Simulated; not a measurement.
# Where the states of Mg₂C₃ lie

Mg₂C₃, monoclinic, space group C2/m (No. 12), with a = 4.831 Å, b = 4.700 Å, c = 4.987 Å and β = 104.2°. Computed with LDA (a plane-wave cutoff of 420 eV and 12 × 12 × 8 k-points); the density of states was taken on 16 × 16 × 12 k-points. Zero is the top of the valence band. Much of the empty weight without a curve is what the projection leaves unassigned; the run counts them as Mg 3p, though other empty shells have a part in them.

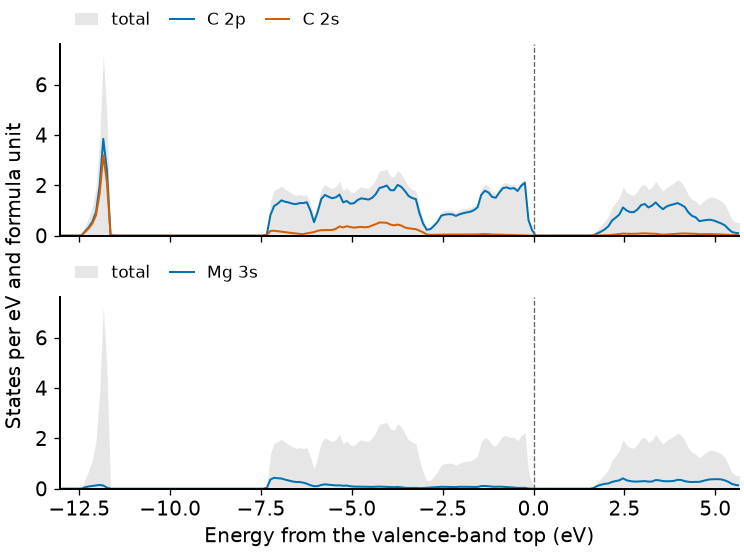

At the top of the valence band, within 1 eV of its edge, the states are nearly all C 2p (92 %). The gap is 1.7 eV wide. The filled states in the plot form two groups, 4.3 eV from each other: 12 electrons per formula unit between −7.3 and 0.0 eV (C 2p leads) and 2 electrons per formula unit between −12.4 and −11.6 eV (C 2p and C 2s lead).

LDA as a rule gives too small a gap.

Measured cost: 11 s on 4 threads of Intel Xeon Platinum 8488C (Sapphire Rapids), shared host (SCF, bands and DOS, LDA, Mg2C3, 5 atoms, k-mesh 12×12×8, cutoff 420 eV, dense mesh 16×16×12).
